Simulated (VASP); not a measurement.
# Band structure of BaSn₅

BaSn₅ in the hexagonal space group P6/mmm, with a = 5.427 Å and c = 7.204 Å. The bands below were computed with r²SCAN in VASP (6 × 6 × 4 k-points). Zero is the Fermi level.

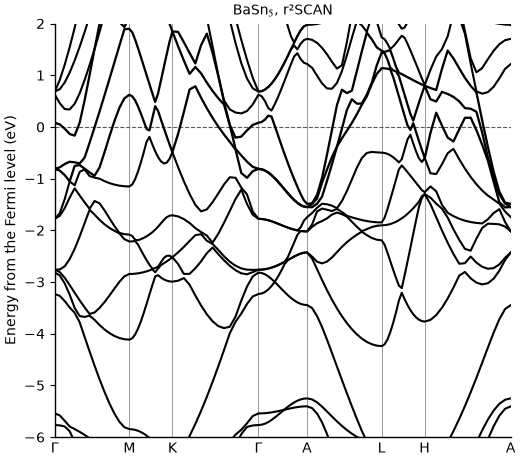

Three bands cross the Fermi level on these lines, so there is no gap. The lowest of them runs from −1.56 eV between A and H (about 7 % of the way from A) to 1.14 eV at L. Another, higher up, runs from −1.55 eV at A to 1.90 eV at M. Spin–orbit coupling is left out; with Sn in the crystal it would split and shift some of these bands, gaps included.

Cost of the run (VASP, SCF and bands, r2SCAN, BaSn5, 6 atoms, k-mesh 6×6×4, cutoff 400 eV): 4.7 min of wall time on 4 MPI ranks of Intel Xeon 6975P-C (Granite Rapids), shared host.
